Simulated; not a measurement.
# Magnetic order in a calculation of CrCl₃

CrCl₃, triclinic, space group P1̄ (No. 2). Collinear spins, PBEsol+U. Arrows show the moments; their direction in space is only a way to draw them. Other atoms are drawn small. Thin lines mark a cell that repeats in the calculation.

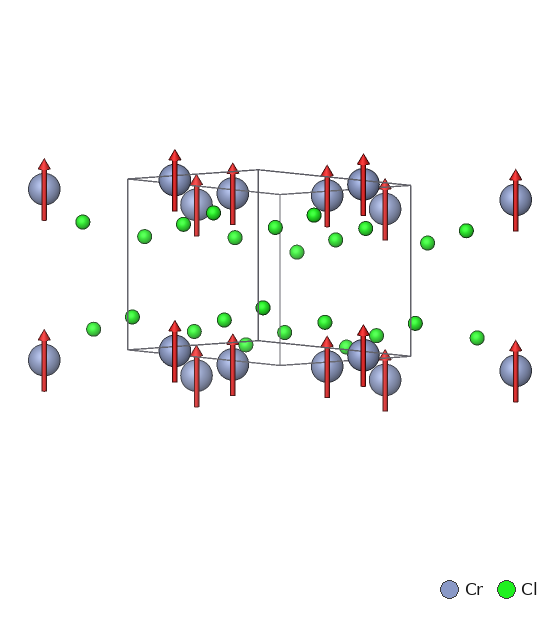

The Cr atoms carry 2.82 μB each, as the program attributes them to the atoms. All Cr moments point the same way: the order is ferromagnetic. Whether this order is the lowest in energy takes runs of other orders to tell.

Cost of the run (SCF, PBEsol+U, spin-polarised, CrCl3, 8 atoms, k-mesh 6×6×4, cutoff 420 eV): 24 s of wall time on 8 threads of Arm Neoverse V1, shared host.
